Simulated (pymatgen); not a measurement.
# KFeO₂ seen with X-rays and with neutrons

KFeO₂ in the monoclinic space group C2/m, a = 12.801 Å, b = 3.171 Å, c = 8.241 Å and β = 128.1° (computed by DFT). The two patterns below are simulations from the same structure, for X-rays of 0.8266 Å and neutrons of 1.225 Å (without magnetic scattering). The axis d doesn’t depend on the wavelength, so lines of the same planes stand at the same place.

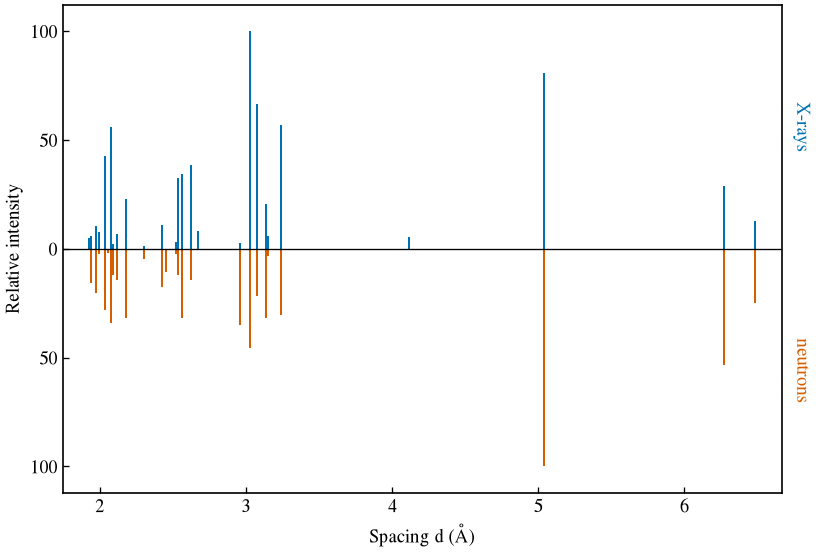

In the range that both cover, (110) (d = 3.025 Å) is the strongest line with X-rays and (200) (d = 5.039 Å) with neutrons. (111̄) goes from 3 % with X-rays to 35 % with neutrons. (110) goes from 100 % with X-rays to 46 % with neutrons. X-rays scatter from electrons, so Fe with 26 of them outweighs O with 8, and the atoms' scattering falls off towards small d. Neutrons scatter from nuclei, without such a fall-off, and with scattering lengths that have nothing to do with the number of electrons: 9.4 fm for Fe, 3.7 fm for K and 5.8 fm for O. The X-ray pattern was computed with the atoms at rest, the neutron pattern with B factors of 0.3 to 0.5 Å². Both patterns are scaled to their strongest line in the range shown; lines under about 1 % are missing. The structure is taken as given: this run doesn't tell whether it is the form that the compound takes at room conditions.

What the underlying runs cost (pymatgen, KFeO2), all on 1 thread of Arm Neoverse V2, shared host:

| run | wall time |
| --- | --- |
| X-ray powder pattern | 1.2 s |
| neutron powder pattern | 1.4 s |
